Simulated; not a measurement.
# In_C in C (Fd-3m), charge 0

One charge state (0) of a substitutional impurity in C (Fd-3m), run in a cell of 128 host atoms with 1 C taken out and 1 In put in.

Calculated with an electronic-structure code; plane-wave PAW DFT, PBEsol; relaxation and single points of a defect supercell.

## Step 1: Set-up

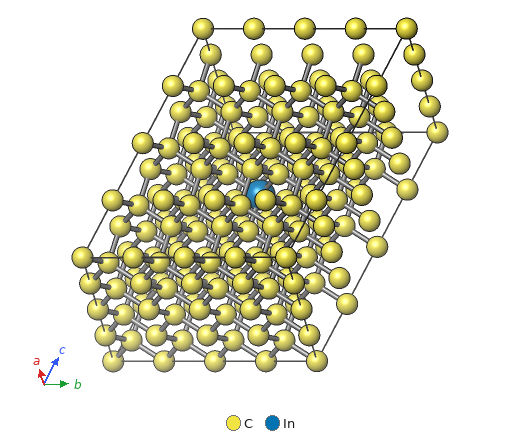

Start, viewed from a free direction; carbon yellow, indium blue. Bonds to atoms that aren't drawn are left out. Some periodic images of atoms are drawn too.

The cell holds 128 atoms: 127 C and 1 In. Its edges and angles: a = 10.052 Å, b = 10.052 Å, c = 10.052 Å, α = 60.0°, β = 60.0°, γ = 60.0°. It derives from C (space group Fd-3m). Nearest the centre at fractional (0.500, 0.500, 0.500): In85 at 0.00 Å, C86 at 1.54 Å, C54 at 1.54 Å, C78 at 1.54 Å, C84 at 1.54 Å, C53 at 2.51 Å, C55 at 2.51 Å, C83 at 2.51 Å.

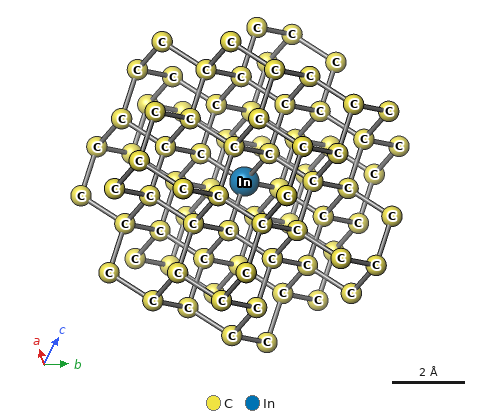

The atoms within 5 Å of the centre.

The host's dielectric constants go in as inputs: 5.87 for the electrons alone, 5.87 with the ions, from a response run on this crystal (DFPT, PBEsol) at that run's own cell.

The cell's shortest repeat is 10.1 Å.

The run is spin-polarised, with the moment locked to 1 μB.

## Step 2: Relaxing the atoms, PBEsol

Random displacements of about 0.05 Å break the site symmetry at the start, so that the relaxation can reach a distorted minimum if there is one. Forces are taken at one point at (¼, ¼, ¼). The electron count is odd, so at least one spin is unpaired; this run locks the moment at 1 μB.

Input file q0_M1.relax/input.yaml:

```yaml
crystal:
  lattice:
    - [0.0, 7.10752372, 7.10752372]
    - [7.10752372, 0.0, 7.10752372]
    - [7.10752372, 7.10752372, 0.0]
  atoms:
    - { symbol: C, position: [0.0, 0.0, 0.0] }
    - { symbol: C, position: [0.0625, 0.0625, 0.0625] }
[... 19 atom lines left out ...]
    - { symbol: C, position: [0.0625, 0.5625, 0.5625] }
[... 1 atom line left out ...]
    - { symbol: C, position: [0.0625, 0.5625, 0.8125] }
[... 21 atom lines left out ...]
    - { symbol: C, position: [0.3125, 0.3125, 0.5625] }
    - { symbol: C, position: [0.25, 0.25, 0.75] }
    - { symbol: C, position: [0.3125, 0.3125, 0.8125] }
[... 3 atom lines left out ...]
    - { symbol: C, position: [0.3125, 0.5625, 0.3125] }
    - { symbol: C, position: [0.25, 0.5, 0.5] }
    - { symbol: C, position: [0.3125, 0.5625, 0.5625] }
    - { symbol: C, position: [0.25, 0.5, 0.75] }
    - { symbol: C, position: [0.3125, 0.5625, 0.8125] }
[... 2 atom lines left out ...]
    - { symbol: C, position: [0.25, 0.75, 0.25] }
    - { symbol: C, position: [0.3125, 0.8125, 0.3125] }
    - { symbol: C, position: [0.25, 0.75, 0.5] }
    - { symbol: C, position: [0.3125, 0.8125, 0.5625] }
    - { symbol: C, position: [0.25, 0.75, 0.75] }
[... 6 atom lines left out ...]
    - { symbol: C, position: [0.5625, 0.0625, 0.5625] }
[... 1 atom line left out ...]
    - { symbol: C, position: [0.5625, 0.0625, 0.8125] }
[... 3 atom lines left out ...]
    - { symbol: C, position: [0.5625, 0.3125, 0.3125] }
    - { symbol: C, position: [0.5, 0.25, 0.5] }
    - { symbol: C, position: [0.5625, 0.3125, 0.5625] }
    - { symbol: C, position: [0.5, 0.25, 0.75] }
    - { symbol: C, position: [0.5625, 0.3125, 0.8125] }
[... 1 atom line left out ...]
    - { symbol: C, position: [0.5625, 0.5625, 0.0625] }
    - { symbol: C, position: [0.5, 0.5, 0.25] }
    - { symbol: C, position: [0.5625, 0.5625, 0.3125] }
    - { symbol: In, position: [0.5, 0.5, 0.5] }
    - { symbol: C, position: [0.5625, 0.5625, 0.5625] }
    - { symbol: C, position: [0.5, 0.5, 0.75] }
    - { symbol: C, position: [0.5625, 0.5625, 0.8125] }
[... 1 atom line left out ...]
    - { symbol: C, position: [0.5625, 0.8125, 0.0625] }
    - { symbol: C, position: [0.5, 0.75, 0.25] }
    - { symbol: C, position: [0.5625, 0.8125, 0.3125] }
    - { symbol: C, position: [0.5, 0.75, 0.5] }
    - { symbol: C, position: [0.5625, 0.8125, 0.5625] }
[... 7 atom lines left out ...]
    - { symbol: C, position: [0.8125, 0.0625, 0.5625] }
[... 4 atom lines left out ...]
    - { symbol: C, position: [0.75, 0.25, 0.25] }
    - { symbol: C, position: [0.8125, 0.3125, 0.3125] }
    - { symbol: C, position: [0.75, 0.25, 0.5] }
    - { symbol: C, position: [0.8125, 0.3125, 0.5625] }
    - { symbol: C, position: [0.75, 0.25, 0.75] }
[... 2 atom lines left out ...]
    - { symbol: C, position: [0.8125, 0.5625, 0.0625] }
    - { symbol: C, position: [0.75, 0.5, 0.25] }
    - { symbol: C, position: [0.8125, 0.5625, 0.3125] }
    - { symbol: C, position: [0.75, 0.5, 0.5] }
[... 5 atom lines left out ...]
    - { symbol: C, position: [0.75, 0.75, 0.25] }
[... 4 atom lines left out ...]
    - { symbol: C, position: [0.8125, 0.8125, 0.8125] }
  host:
    repeats: [4, 4, 4]
    atoms:
      - { symbol: C, position: [0.0, 0.0, 0.0] }
      - { symbol: C, position: [0.25, 0.25, 0.25] }
basis:
  ecutwfc: 420
  xc_grid: 2
hamiltonian:
  xc: pbesol
  pseudopotentials: { kind: paw, paw: { folder: soft_1 }, xc_functional: pbe }
kpoints:
  mp_grid: { grid: [1, 1, 1], shift: [0.25, 0.25, 0.25] }
magnetization:
  spin_polarized: true
  initial_magnetization: 1
  spin_locking: { lock_magnetization: hard }
scf:
  occupations: { method: fixed }
  max_iter: 80
output:
  forces: true
  charged_corrections:
    epsilon: 5.87
    static_epsilon: 5.87
    defect_position: [0.5, 0.5, 0.5]
relax:
  f_tol: 0.02
  max_steps: 80
  random_displacement: { amplitude: 0.05, seed: 8489 }
checkpoint:
  write: "../q0_M1.relax.run"
  compress: false
  write_wavefunctions: true
  write_every: 100000
```

Started as:

```bash
$ dft run input.yaml --threads 4 --pin off --max-ram 7536MiB --backend cpu --events-out ev --progress --plain --runs-dir out
```

Numbers of over 12 decimals in the logs are rounded to 6 here.

Output:

```text
[... repeated set-up lines and file paths are left out, and long positions are rounded to six places ...]
Engine: dft, aarch64-unknown-linux-gnu
Pseudopotentials: kind: paw
Pseudopotential: C, paw, valence charge 4, recommended cutoff 420 eV (normal), soft_1/C.paw
Pseudopotential: In, paw, valence charge 13, recommended cutoff 420 eV (normal), soft_1/In.paw
Functional definition: PBEsol
  exchange = pbesol_x
  correlation = pbesol_c
Crystal: 128 atoms, lattice volume = 718.100 Å³
Basis set: ecut = 420 eV, 14163 PW (Γ), exchange–correlation on 144×144×144 points (8 copies of the dense FFT grid, shifted against one another)
Bands: 389, of which v1, the nominal top of the filled ones, is band 261 counted from 1 (260 counted from 0)
Symmetry: 1 space group operations
k-points: 1
Non-local potential: C, projectors of the file, l = 0: 2, l = 1: 2, l = 2: 1
Non-local potential: In, projectors of the file, l = 0: 2, l = 1: 2, l = 2: 2, l = 3: 1
PAW form: soft (Blöchl's): semilocal exchange-correlation on the pseudo side does not see the compensation charge
PAW frozen core: C, regenerated for the run's functional, and the local potential with it (the file was generated under x = pbe(κ = 0.804, μ = 0.219515), c = pbe(β = 0.066725))
PAW frozen core: In, regenerated for the run's functional, and the local potential with it (the file was generated under x = pbe(κ = 0.804, μ = 0.219515), c = pbe(β = 0.066725))
PAW one-centre angular grid: C, 110 points (default); XC on 64 Gauss nodes
PAW one-centre angular grid: In, 590 points (default); XC on 64 Gauss nodes
Initial density: superposition of atomic densities (chi_scale 0.1, normalization cell, long waves kept (reshape's long-wave potential 0.33 eV rms))
Starting moments: Σ|m| = 1 μB on 128 of 128 sites
Initial wavefunctions: pseudopotential atomic-orbital guess
Functional: x = pbesol(κ = 0.804, μ = 0.123457), c = pbesol(β = 0.046)
SCF iter   1: F=—  HF=-36848.785304 eV  |F-HF|=—  |Δ(HF+E_count)|=         —  Δρ=7.39e-2 (↑7.39e-2 ↓7.32e-2)  dr2=1.35e2  dr2_m=7.12e-3  M=1.000 μB ∫|m|=1.001 μB  β_m=0.30  ethr=3.10e-3  ⟨swp⟩=5.0  Hψ=2686  notcnv=0  defer=242
preconditioner: auto → Resta (q_TF=auto, 2.586 Å⁻¹)  ε∞=4.3  [insulator: Δε(μ)=0.030 eV  Ē_g=17.397 eV  n_scr=180 (ndim 8)  ℏωp=31.6 eV  f_vac=0.000  ε∞_Penn≈4.3]
spin=Collinear: Resta preconditioning applied to the charge; magnetization (m = ρ↑ − ρ↓) channel mixes plain (no charge-response kernel on spin).
SCF iter   2: F=—  HF=-36825.246772 eV  |F-HF|=—  |Δ(HF+E_count)|=    2.35e1  Δρ=5.21e-2 (↑5.21e-2 ↓5.14e-2)  dr2=5.97e1  dr2_m=3.78e-2  M=1.000 μB ∫|m|=1.007 μB  β_m=0.61  ethr=3.10e-3  ⟨swp⟩=4.5  Hψ=1672  notcnv=0  defer=248
SCF iter   3: F=—  HF=-36803.984696 eV  |F-HF|=—  |Δ(HF+E_count)|=    2.13e1  Δρ=1.02e-2 (↑9.36e-3 ↓1.02e-2)  dr2=2.96e0  dr2_m=1.80e-2  M=1.000 μB ∫|m|=1.092 μB  β_m=0.62  ethr=3.10e-3  ⟨swp⟩=4.0  Hψ=1086  notcnv=0  defer=253
SCF iter   4: F=—  HF=-36803.367261 eV  |F-HF|=—  |Δ(HF+E_count)|=   6.17e-1  Δρ=2.95e-3 (↑2.65e-3 ↓2.95e-3)  dr2=9.60e-2  dr2_m=4.44e-3  M=1.000 μB ∫|m|=1.098 μB  β_m=0.78  ethr=5.67e-4  ⟨swp⟩=3.5  Hψ=1312  notcnv=0  defer=252
SCF iter   5: F=—  HF=-36803.425826 eV  |F-HF|=—  |Δ(HF+E_count)|=   5.86e-2  Δρ=1.50e-3 (↑7.50e-4 ↓1.50e-3)  dr2=3.54e-2  dr2_m=2.04e-3  M=1.000 μB ∫|m|=1.064 μB  β_m=0.73  ethr=1.84e-5  ⟨swp⟩=4.5  Hψ=1308  notcnv=0  defer=253
SCF iter   6: F=—  HF=-36803.425596 eV  |F-HF|=—  |Δ(HF+E_count)|=   2.30e-4  Δρ=4.63e-4 (↑2.19e-4 ↓4.63e-4)  dr2=3.68e-3  dr2_m=1.92e-4  M=1.000 μB ∫|m|=1.059 μB  β_m=0.67  ethr=6.80e-6  ⟨swp⟩=4.0  Hψ=1095  notcnv=0  defer=253
SCF iter   7: F=—  HF=-36803.424491 eV  |F-HF|=—  |Δ(HF+E_count)|=   1.11e-3  Δρ=9.94e-5 (↑7.62e-5 ↓9.94e-5)  dr2=1.10e-4  dr2_m=6.24e-6  M=1.000 μB ∫|m|=1.059 μB  β_m=0.74  ethr=7.07e-7  ⟨swp⟩=3.0  Hψ=1355  notcnv=0  defer=253
SCF iter   8: F=—  HF=-36803.424547 eV  |F-HF|=—  |Δ(HF+E_count)|=   5.64e-5  Δρ=5.46e-5 (↑2.92e-5 ↓5.46e-5)  dr2=4.48e-5  dr2_m=2.47e-6  M=1.000 μB ∫|m|=1.059 μB  β_m=0.68  ethr=2.11e-8  ⟨swp⟩=3.5  Hψ=1210  notcnv=0  defer=253
SCF iter   9: F=—  HF=-36803.424547 eV  |F-HF|=—  |Δ(HF+E_count)|=   9.94e-8  Δρ=1.05e-5 (↑7.76e-6 ↓1.05e-5)  dr2=1.47e-6  dr2_m=8.88e-8  M=1.000 μB ∫|m|=1.058 μB  β_m=0.69  ethr=1.92e-9  ⟨swp⟩=4.0  Hψ=2696  notcnv=0
SCF iter  10: F=-36803.424547 eV  HF=-36803.424547 eV  |F-HF|=1.68e-8  |Δ(HF+E_count)|=   3.63e-7  Δρ=2.03e-6 (↑1.83e-6 ↓2.03e-6)  dr2=5.64e-8  dr2_m=3.86e-9  M=1.000 μB ∫|m|=1.058 μB  ethr=2.83e-10  ⟨swp⟩=4.0  Hψ=1356  notcnv=0
SCF 1 converged in 10 iterations: F = -36803.424547 eV  dr2 = 5.64e-8
  greatest PAW one-centre occupation: 0.996 electrons in one spin orbital (limit 2), on the In atom at site 84 (counted from 0), in its partial waves of l = 2
relax step   1: F+E_penalty+E_count = -36803.42454725 eV  Δ(F+E_penalty+E_count) = +0.000e0 eV  max|allowed force component| = 2.391e1 eV/Å  Δτ_max = 0.0000 Å  (10 SCF iters, dr2 threshold 1.00e-5 eV, accepted)
[... the SCF cycles and remarks between the steps are left out from here to the last step ...]
relax step   2: F+E_penalty+E_count = -36825.65113999 eV  Δ(F+E_penalty+E_count) = -2.223e1 eV  max|allowed force component| = 8.827e0 eV/Å  Δτ_max = 0.1965 Å  (7 SCF iters, dr2 threshold 1.00e-4 eV, accepted)
relax step   3: F+E_penalty+E_count = -36832.77773477 eV  Δ(F+E_penalty+E_count) = -7.127e0 eV  max|allowed force component| = 1.101e0 eV/Å  Δτ_max = 0.2000 Å  (23 SCF iters, dr2 threshold 1.00e-4 eV, accepted)
relax step   4: F+E_penalty+E_count = -36833.06986074 eV  Δ(F+E_penalty+E_count) = -2.921e-1 eV  max|allowed force component| = 1.187e0 eV/Å  Δτ_max = 0.0653 Å  (8 SCF iters, dr2 threshold 7.58e-5 eV, accepted)
relax step   5: F+E_penalty+E_count = -36833.09994690 eV  Δ(F+E_penalty+E_count) = -3.009e-2 eV  max|allowed force component| = 1.260e0 eV/Å  Δτ_max = 0.0476 Å  (7 SCF iters, dr2 threshold 8.81e-5 eV, accepted)
relax step   6: F+E_penalty+E_count = -36833.16027244 eV  Δ(F+E_penalty+E_count) = -6.033e-2 eV  max|allowed force component| = 1.629e-1 eV/Å  Δτ_max = 0.0277 Å  (7 SCF iters, dr2 threshold 1.00e-4 eV, accepted)
relax step   7: F+E_penalty+E_count = -36833.16189798 eV  Δ(F+E_penalty+E_count) = -1.626e-3 eV  max|allowed force component| = 5.871e-2 eV/Å  Δτ_max = 0.0035 Å  (8 SCF iters, dr2 threshold 1.66e-6 eV, accepted)
relax step   8: F+E_penalty+E_count = -36833.16224006 eV  Δ(F+E_penalty+E_count) = -3.421e-4 eV  max|allowed force component| = 2.226e-2 eV/Å  Δτ_max = 0.0024 Å  (7 SCF iters, accepted)
relax step   9: F+E_penalty+E_count = -36833.16230703 eV  Δ(F+E_penalty+E_count) = -6.697e-5 eV  max|allowed force component| = 9.867e-3 eV/Å  Δτ_max = 0.0010 Å  (7 SCF iters, accepted)
relax step  10: F+E_penalty+E_count = -36833.16232685 eV  Δ(F+E_penalty+E_count) = -1.982e-5 eV  max|allowed force component| = 7.696e-3 eV/Å  Δτ_max = 0.0007 Å  (8 SCF iters, accepted)
SCF iter   1: F=—  HF=-36833.163065 eV  |F-HF|=—  |Δ(HF+E_count)|=         —  Δρ=2.39e-4 (↑2.00e-5 ↓2.39e-4)  dr2=8.53e-4  dr2_m=9.13e-5  M=1.000 μB ∫|m|=1.102 μB  β_m=0.30  ethr=9.26e-7  ⟨swp⟩=3.0  Hψ=946  notcnv=0  defer=241
SCF iter   2: F=—  HF=-36833.163062 eV  |F-HF|=—  |Δ(HF+E_count)|=   2.72e-6  Δρ=1.65e-4 (↑3.03e-5 ↓1.65e-4)  dr2=5.09e-4  dr2_m=3.58e-5  M=1.000 μB ∫|m|=1.102 μB  β_m=0.24  ethr=1.64e-7  ⟨swp⟩=2.0  Hψ=837  notcnv=0  defer=241
SCF iter   3: F=—  HF=-36833.163022 eV  |F-HF|=—  |Δ(HF+E_count)|=   4.02e-5  Δρ=2.43e-5 (↑1.43e-5 ↓2.43e-5)  dr2=6.58e-6  dr2_m=1.12e-6  M=1.000 μB ∫|m|=1.102 μB  β_m=0.45  ethr=9.76e-8  ⟨swp⟩=2.0  Hψ=635  notcnv=0  defer=241
SCF iter   4: F=—  HF=-36833.162336 eV  |F-HF|=—  |Δ(HF+E_count)|=   6.85e-4  Δρ=1.24e-5 (↑7.85e-6 ↓1.24e-5)  dr2=5.00e-6  dr2_m=9.99e-8  M=1.000 μB ∫|m|=1.102 μB  β_m=0.41  ethr=1.26e-9  ⟨swp⟩=2.5  Hψ=1012  notcnv=0  defer=241
SCF iter   5: F=—  HF=-36833.162336 eV  |F-HF|=—  |Δ(HF+E_count)|=   2.56e-7  Δρ=4.66e-6 (↑4.66e-6 ↓4.43e-6)  dr2=8.80e-7  dr2_m=1.01e-8  M=1.000 μB ∫|m|=1.102 μB  β_m=0.71  ethr=9.60e-10  ⟨swp⟩=1.5  Hψ=538  notcnv=0  defer=241
SCF iter   6: F=—  HF=-36833.162336 eV  |F-HF|=—  |Δ(HF+E_count)|=   2.44e-8  Δρ=3.96e-6 (↑1.42e-6 ↓3.96e-6)  dr2=1.16e-7  dr2_m=3.48e-8  M=1.000 μB ∫|m|=1.102 μB  β_m=0.83  ethr=1.69e-10  ⟨swp⟩=2.5  Hψ=582  notcnv=0  defer=241
iter 7 did not close the SCF: its close was put off for a magnetic moment that had not settled (scf_convergence_deferred on its scf_iter line)
SCF iter   7: F=-36833.162336 eV  HF=-36833.162336 eV  |F-HF|=3.41e-9  |Δ(HF+E_count)|=   6.53e-9  Δρ=1.28e-6 (↑6.28e-7 ↓1.28e-6)  dr2=9.46e-9  dr2_m=4.20e-9  M=1.000 μB ∫|m|=1.102 μB  β_m=0.80  ethr=1.92e-11  ⟨swp⟩=3.5  Hψ=1774  notcnv=0
SCF iter   8: F=-36833.162336 eV  HF=-36833.162336 eV  |F-HF|=1.75e-10  |Δ(HF+E_count)|=   1.53e-9  Δρ=3.12e-7 (↑1.37e-7 ↓3.12e-7)  dr2=5.41e-10  dr2_m=2.64e-10  M=1.000 μB ∫|m|=1.102 μB  ethr=1.81e-12  ⟨swp⟩=1.0  Hψ=1826  notcnv=0
SCF 11 converged in 8 iterations: F = -36833.162336 eV  dr2 = 5.41e-10
relax step  11: F+E_penalty+E_count = -36833.16233620 eV  Δ(F+E_penalty+E_count) = -9.347e-6 eV  max|allowed force component| = 4.544e-3 eV/Å  Δτ_max = 0.0005 Å  (8 SCF iters, accepted)
NSCF: frozen V_eff on 1 k-points
the band table was solved once a step of the walk had ended and its energy, with any forces and stress, was formed, with the checks that follow a solve (3724 applications of the Hamiltonian). They found nothing against the state; [...]
SCF converged after 8 iterations
Stability checked in part: among states of this total moment the steps that led to this state did not find it unstable. No probe was made; neither looks for a lower state of another moment (fixed_total_moment; see scf.lower_state_search)
Magnetization: 1.0000 μB (261.0000 up, 260.0000 down)
Absolute magnetization: 1.1061 μB (∫|ρ↑−ρ↓|, with the PAW one-centre terms)
Spin contamination: 0.0014 ħ² per cell (⟨S²⟩ above its minimum at these occupations)
Per-site moments (μB) at R_I (Å): [(-7.63152860039381e-6, 0.634183), (0.000706284, 0.633850), (-7.868644797225735e-5, 0.633642), [... 125 left out ...]
Free energy (F): -36833.162336 eV
Harris-Foulkes:  -36833.162336 eV  (|F-HF|=1.75e-10)
Internal energy: -36833.162336 eV  (E = F + TS)
E sigma→0 (E₀):  -36833.162336 eV
Fermi energy:    14.858836 (↑ 14.729332, ↓ 14.858836) eV
--- Per-component energies (eV) ---
  E_band       = 2447.575662
  E_kinetic    = 11735.357764
  E_local      = -7750.275317  (includes V_loc(G=0)·N_el)
  E_nonlocal   = 3254.304978
  E_hartree    = 2034.928621
  E_xc         = -6189.541018
  E_vxc        = -7583.431924  (∫ρ·V_xc dr)
  E_paw        = -16347.291354  (= ΣΔE_a)
  E_vpaw       = -1278.239815  (= ΣTr[D̂ρ^β])
  E_aug_tail   = 0.002718  (compensation charges beyond the density's cutoff)
  E_ewald      = -23573.564393
  E_core_change = 2.915665  (= ΣΔE_core)
  E_smearing   = -0.000000  (= −TS)
  E_closure    = -0.000000  (closes the sum)
  Σ components = -36833.162336   (vs F -36833.162336, Δ=0.00e0)
--- Forces (eV/Å), atoms counted from 1 ---
  atom   1  C     -0.00000464    -0.00032621    -0.00012087
  atom   2  C      0.00013367     0.00003134     0.00010363
  [... 50 atoms left out ...]
  atom  53  C     -0.00158460     0.00002584    -0.00172977
  atom  54  C     -0.00088846    -0.00219261     0.00331538
  atom  55  C     -0.00171423     0.00029872     0.00000478
  [... 5 atoms left out ...]
  atom  61  C      0.00005601    -0.00055142    -0.00185981
  [... 16 atoms left out ...]
  atom  78  C     -0.00055230     0.00183916     0.00337182
  atom  79  C     -0.00173076    -0.00000474    -0.00174472
  [... 4 atoms left out ...]
  atom  84  C     -0.00079182    -0.00159800     0.00413716
  atom  85  In     0.00397489    -0.00057561    -0.00454411
  atom  86  C     -0.00271560     0.00170525     0.00377705
  atom  87  C     -0.00012521    -0.00049655    -0.00106356
  [... 41 atoms left out ...]
  max |Σ_I F_I| component: 1.23e-5 eV/Å
--- Band table (eV) ---
  k-point 0 ↑: bands = ["-7.8028", "-6.9399", "-6.4368", "-6.3945", [... 381 left out ...] "24.7184", "24.7203", "24.7683", "24.7690"]
  k-point 0 ↓: bands = ["-7.7915", "-6.9287", "-6.4128", "-6.3837", [... 381 left out ...] "24.7295", "24.7357", "24.7788", "24.7815"]
--- Relaxed structure (11 steps of the walk, 11 accepted, 0 SCFs on fresh bases) ---
  F+E_penalty+E_count = -36833.16233620 eV   max|allowed force component| = 4.544e-3 eV/Å
  atoms:
    - { symbol: C, position: [5.34298018613681e-6, 0.000223, -0.000231] }
    - { symbol: C, position: [0.062453, 0.062794, 0.062341] }
    [... 50 atoms left out ...]
    - { symbol: C, position: [0.242702, 0.501124, 0.500678] }
    - { symbol: C, position: [0.268210, 0.576427, 0.576087] }
    - { symbol: C, position: [0.244638, 0.500505, 0.753632] }
    [... 5 atoms left out ...]
    - { symbol: C, position: [0.244714, 0.754026, 0.500049] }
    [... 16 atoms left out ...]
    - { symbol: C, position: [0.574332, 0.269522, 0.578551] }
    - { symbol: C, position: [0.501920, 0.240381, 0.755799] }
    [... 4 atoms left out ...]
    - { symbol: C, position: [0.574382, 0.578943, 0.269099] }
    - { symbol: In, position: [0.502467, 0.499859, 0.499335] }
    - { symbol: C, position: [0.577051, 0.577137, 0.576719] }
    - { symbol: C, position: [0.502681, 0.502039, 0.754622] }
    [... 41 atoms left out ...]
```

It took 6.8 min on 4 threads of Arm Neoverse V1, shared host; peak memory 3.4 GiB; 27 min of CPU time.

[end of part 1 of 2]

[Logs are printed without paths, hosts, clocks, repeated set-up lines and the standing remarks that a program may print on its own settings, such as how far it seeks lower states.]

[Hosts, paths, dates, database ids (printed as entryN), source tags and the programs' standing remarks are cut or masked in the printed files.]

[A defect's name tells the site on which it was built; relaxed atoms can leave that site.]

[For some hosts the program warned that the k-mesh of the response run may be too coarse for force constants and the static dielectric constant; such warnings are not shown here.]
